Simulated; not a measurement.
# Neighbours in EuNiGe₃, shell by shell

EuNiGe₃ in the tetragonal space group I4mm, with a = 4.242 Å and c = 9.618 Å. This is the relaxed structure, by LDA.

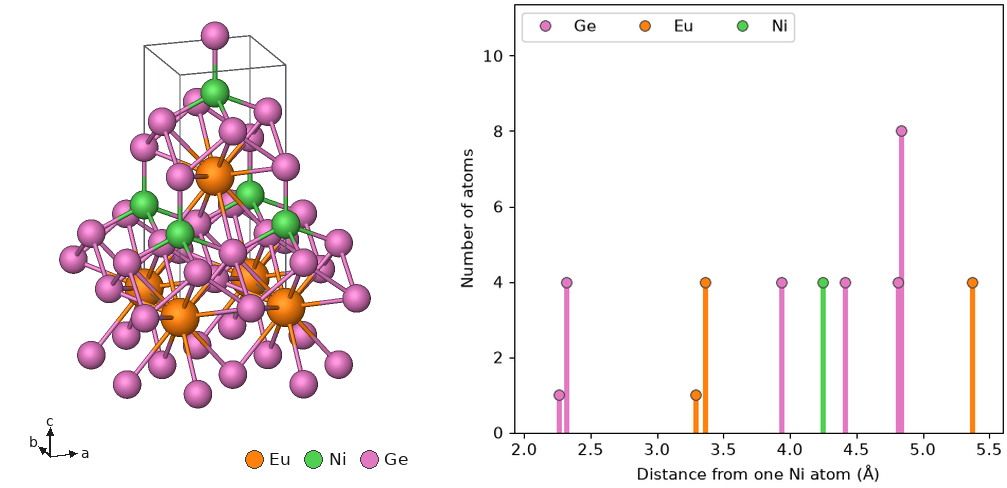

Counting outward from one Ni, the atoms come in shells: 1 Ge at 2.26 Å, 4 Ge at 2.32 Å, 1 Eu at 3.29 Å and 4 Eu at 3.36 Å. A pair distribution function has its peaks at these distances, each broadened by the atoms' motion. The nearest other Ni atoms lie 4.24 Å away, 1.88 times as far as the first shell.

| distance (Å) | element | atoms |
| --- | --- | --- |
| 2.263 | Ge | 1 |
| 2.319 | Ge | 4 |
| 3.289 | Eu | 1 |
| 3.363 | Eu | 4 |
| 3.935 | Ge | 4 |
| 4.242 | Ni | 4 |
| 4.414 | Ge | 4 |
| 4.808 | Ge | 4 |
| 4.835 | Ge | 8 |
| 5.368 | Eu | 4 |

Cost of the run (cell relaxation, LDA, spin-polarised, EuNiGe3, 5 atoms, k-mesh 8×8×8, cutoff 420 eV): 68 s of wall time on 8 threads of Arm Neoverse V2, shared host.
